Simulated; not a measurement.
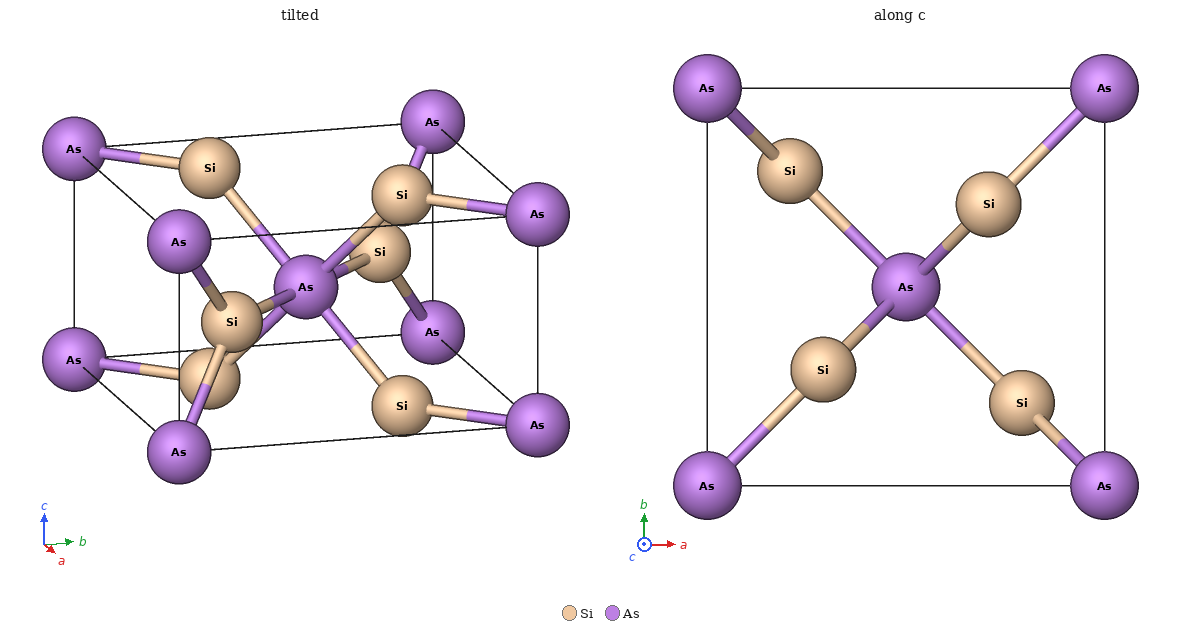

This ball-and-stick model is shown slightly off an axis and along the c axis. The parallelepiped is the conventional unit cell. Cell: a = 6.11 Å, b = 6.11 Å, c = 3.56 Å, α = 90.00°, β = 90.00°, γ = 90.00°.

The model was built from a structure type filled with these elements by a generator (whether the compound takes this form wasn't checked). Earlier steps of the study, as a rule a relaxation of our own, may have changed the cell and positions, so they can lie some per cent off the listed ones. It went into a calculation with the program.

Q: In words:

A: The material is Si2As. Space group: P4_2/mnm (No. 136). Lattice: primitive tetragonal. The cell has 6 atoms, namely 4 Si, 2 As. Each Si has three As at about 2.5 Å. Each As atom has six Si in an octahedral arrangement at about 2.5 Å around it. The bonds build a three-dimensional framework.

Electronic-structure method: DFT PBE, scalar-relativistic, plane waves, PAW. Parameters: a 420 eV plane-wave basis, Brillouin-zone sampling on a 6×6×10 mesh, Gaussian smearing of 0.1 eV, no spin polarisation.

Q: Predict the gap.

A: A metal: bands cross the Fermi level.

Q: State the Bader charges by element.

A: Si +0.28 e; As -0.57 e.

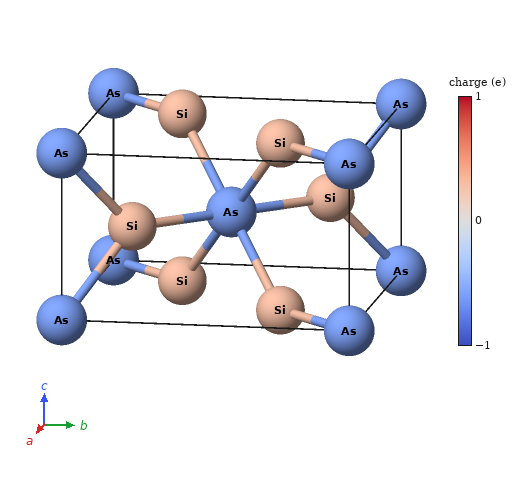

The atoms coloured by those charges. The run's cell of 6 atoms is drawn.

Q: Is this the optimised geometry for these settings?

A: Yes. All forces vanish to within 0.01 eV/Å. The pressure is 0.0 GPa, close to zero.

Cost: the PBE single point behind this (6 atoms in its input) took 61 s (wall time) on one thread of Intel Xeon 6975P-C (Granite Rapids), with a peak memory of 0.68 GiB. Command: `dft run input.yaml --threads 1 --pin off --max-ram 2560MiB --backend cpu --events-out ev --progress --plain --runs-dir out`. The host was shared, and the program was a development build.
